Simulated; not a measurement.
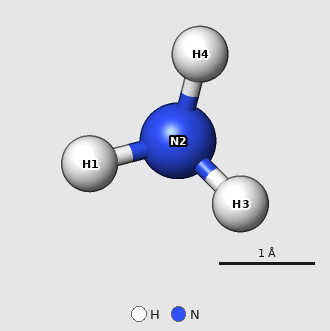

**Figure 1.** The starting structure (ball-and-stick view, seen on its broad side; atoms are numbered from 1 in the order of the input). Bond lengths as drawn: H–N 1.01 Å.

## Geometry relaxation of NH3

The run: geometry relaxation of NH3. Method and program: RKS PBE0-D4/def2-TZVP.

Figures and captions count atoms from 1; the log counts them from 0 in places.

### The input
```yaml
crystal:
  periodic: [false, false, false]
  atoms:
    - {symbol: H, position_ang: [0.646422, 1.255544, -1.445548]}
    - {symbol: N, position_ang: [-0.307960, 1.409272, -1.137750]}
    - {symbol: H, position_ang: [-0.916328, 1.363561, -1.946679]}
    - {symbol: H, position_ang: [-0.367108, 2.350231, -0.767579]}
basis:
  gaussian: {orbitals: def2-TZVP}
hamiltonian: {xc: pbe0, dispersion: d4}
relax: {f_tol: 0.005, max_steps: 200}
```

Launch command:
```bash
dft run in.yaml --threads 4 --pin off --events-out ev --progress --plain --max-ram 46080MiB --backend cpu
```

### Log
```
Functional definition: PBE0
  name "PBE0"
  cite "Adamo & Barone, J. Chem. Phys. 110, 6158 (1999) doi:10.1063/1.478522"
  cite "Perdew, Burke & Ernzerhof, Phys. Rev. Lett. 77, 3865 (1996) doi:10.1103/PhysRevLett.77.3865"
  parent pbe
  parameter a = 0.25
  parameter kappa = 0.804
  parameter beta = 0.06672455060314922
  exchange = (1 - a)*pbe_x(kappa = kappa, mu = beta*pi^2/3) + a*exact_x
  correlation = pbe_c(beta = beta)
287 factors; their error is unknown
mean field evaluation 1: about -1532.4541 eV, gradient 5.4e1 eV
mean field evaluation 2: about -1527.9981 eV, gradient 6.8e1 eV
mean field evaluation 4: about -1537.7995 eV, gradient 1.3e-1 eV
mean field evaluation 8: about -1537.7977 eV, gradient 2.2e-1 eV
mean field -1537.79779913 eV, -56.5130267612 hartree, gradient 4.7e-6 eV, S^2 0.000000; 0 other end points of the search recorded, 0 dependent functions left out
the calculation of the forces begins
reference -1537.79781548 eV, -56.5130273622 hartree; 5, 5 occupied and 44, 44 virtual orbitals, 287 factors
relax step   1: F+E_penalty+E_count = -1537.80690703 eV  Δ(F+E_penalty+E_count) = +0.000e0 eV  max|allowed force component| = 1.487e-1 eV/Å  Δτ_max = 0.0000 Å  (22 SCF iters, accepted)
these checks for a lower state are left out or cut short: starts, cluster_reference, orbital_swaps, neighbouring_geometries, increment
287 factors; their error is unknown
mean field evaluation 16: about -1537.8003 eV, gradient 4.3e-1 eV
mean field -1537.79899517 eV, -56.5130707149 hartree, gradient 8.6e-6 eV, S^2 0.000000; 0 other end points of the search recorded, 0 dependent functions left out
the calculation of the forces begins
reference -1537.79901149 eV, -56.5130713145 hartree; 5, 5 occupied and 44, 44 virtual orbitals, 287 factors
relax step   2: F+E_penalty+E_count = -1537.80810086 eV  Δ(F+E_penalty+E_count) = -1.194e-3 eV  max|allowed force component| = 5.918e-2 eV/Å  Δτ_max = 0.0058 Å  (25 SCF iters, accepted)
these checks for a lower state are left out or cut short: starts, cluster_reference, orbital_swaps, neighbouring_geometries, increment
287 factors; their error is unknown
mean field -1537.79897197 eV, -56.5130698622 hartree, gradient 8.6e-6 eV, S^2 0.000000; 0 other end points of the search recorded, 0 dependent functions left out
the calculation of the forces begins
reference -1537.79898823 eV, -56.5130704600 hartree; 5, 5 occupied and 44, 44 virtual orbitals, 287 factors
relax step   3: F+E_penalty+E_count = -1537.80810258 eV  Δ(F+E_penalty+E_count) = -1.716e-6 eV  max|allowed force component| = 1.079e-1 eV/Å  Δτ_max = 0.0076 Å  (26 SCF iters, accepted)
these checks for a lower state are left out or cut short: starts, cluster_reference, orbital_swaps, neighbouring_geometries, increment
287 factors; their error is unknown
mean field evaluation 32: about -1537.7993 eV, gradient 2.2e-1 eV
mean field -1537.79931148 eV, -56.5130823392 hartree, gradient 8.6e-6 eV, S^2 0.000000; 0 other end points of the search recorded, 0 dependent functions left out
the calculation of the forces begins
reference -1537.79932776 eV, -56.5130829373 hartree; 5, 5 occupied and 44, 44 virtual orbitals, 287 factors
relax step   4: F+E_penalty+E_count = -1537.80842711 eV  Δ(F+E_penalty+E_count) = -3.245e-4 eV  max|allowed force component| = 2.610e-3 eV/Å  Δτ_max = 0.0024 Å  (25 SCF iters, accepted)
```

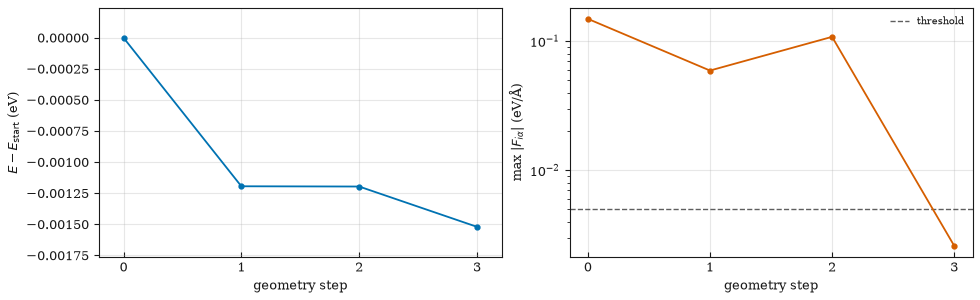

**Figure 2.** Progress of the relaxation, step by step (the first geometry is step 0 here and step 1 in the log). Over 3 geometry steps the energy falls by 0.002 eV. Largest force component: 0.15 eV/Å at the start, 0.0026 eV/Å at the end. The largest moves after the best rigid fit, 0.010 Å, are those of H1 and N2. By element the largest moves are H 0.010 Å, N 0.009 Å. (Atoms are counted from 1 in the order of the input.)

```
287 factors; their error is unknown
mean field -1537.79931148 eV, -56.5130823392 hartree, gradient 8.6e-6 eV, S^2 0.000000; 1 other end points of the search recorded, 0 dependent functions left out
the calculation of the forces begins
reference -1537.79932776 eV, -56.5130829373 hartree; 5, 5 occupied and 44, 44 virtual orbitals, 287 factors
Total energy: -1537.80844339 eV, -56.5134179306 hartree
Atom 0 at     0.638653     1.260129    -1.449126 Å, force     0.002301    -0.000438    -0.001286 eV/Å
Atom 1 at    -0.311485     1.404583    -1.130475 Å, force    -0.002610     0.002160     0.002378 eV/Å
Atom 2 at    -0.908381     1.364272    -1.947404 Å, force     0.000341     0.000093    -0.000260 eV/Å
Atom 3 at    -0.363761     2.349624    -0.770551 Å, force    -0.000032    -0.001816    -0.000832 eV/Å
Dipole moment:     0.094165     0.237811    -0.242664 e Å
```

### Trajectory as extended XYZ (Å, eV, eV/Å), 4 frames, from step=1 to step=4
```
4
Properties=species:S:1:pos:R:3:forces:R:3 step=1 energy=-1537.80691
H     0.6464    1.2555   -1.4455   -0.1487   0.0551  -0.0236
N    -0.3080    1.4093   -1.1378    0.0006  -0.0179   0.0474
H    -0.9163    1.3636   -1.9467    0.1081  -0.0014   0.0105
H    -0.3671    2.3502   -0.7676    0.0400  -0.0358  -0.0342
4
Properties=species:S:1:pos:R:3:forces:R:3 step=2 energy=-1537.80810
H     0.6414    1.2580   -1.4473   -0.0162   0.0177  -0.0276
N    -0.3095    1.4074   -1.1345   -0.0284  -0.0240   0.0592
H    -0.9117    1.3637   -1.9467    0.0284   0.0001  -0.0227
H    -0.3652    2.3495   -0.7691    0.0162   0.0062  -0.0090
4
Properties=species:S:1:pos:R:3:forces:R:3 step=3 energy=-1537.80810
H     0.6404    1.2601   -1.4497   -0.1079   0.0156   0.0351
N    -0.3122    1.4032   -1.1287    0.0461   0.0438  -0.0905
H    -0.9093    1.3647   -1.9485    0.0570   0.0002   0.0751
H    -0.3639    2.3506   -0.7707    0.0048  -0.0596  -0.0197
4
Properties=species:S:1:pos:R:3:forces:R:3 step=4 energy=-1537.80843
H     0.6387    1.2601   -1.4491    0.0023  -0.0004  -0.0013
N    -0.3115    1.4046   -1.1305   -0.0026   0.0022   0.0024
H    -0.9084    1.3643   -1.9474    0.0003   0.0001  -0.0003
H    -0.3638    2.3496   -0.7706    0.0000  -0.0018  -0.0008
```

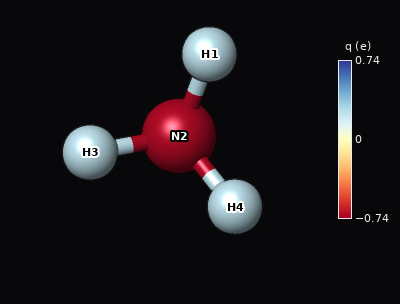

**Figure 3.** Mulliken charges, as the colour of each atom (ball-and-stick view, seen on its broad side; atoms are numbered from 1 in the order of the input; Mulliken charges depend strongly on the basis). By element: H +0.23 and N −0.70 e.

### Results in brief

- outcome: converged
- total energy: −1537.8084 eV
- mean-field energy: −1537.7993 eV
- dispersion energy: −0.0091 eV
- SCF solution under orbital rotations: stable
- largest force (length of the vector) at the end: 0.004 eV/Å
- dipole moment: 1.69 D
- hardware: 4 CPU threads, shared host
- wall time: 0.65 s (CPU time 1.6 s)
- peak memory: 1.2 GiB

Hardware: 4 threads of AMD EPYC 7R13. The machine was shared, and the program was a development build.
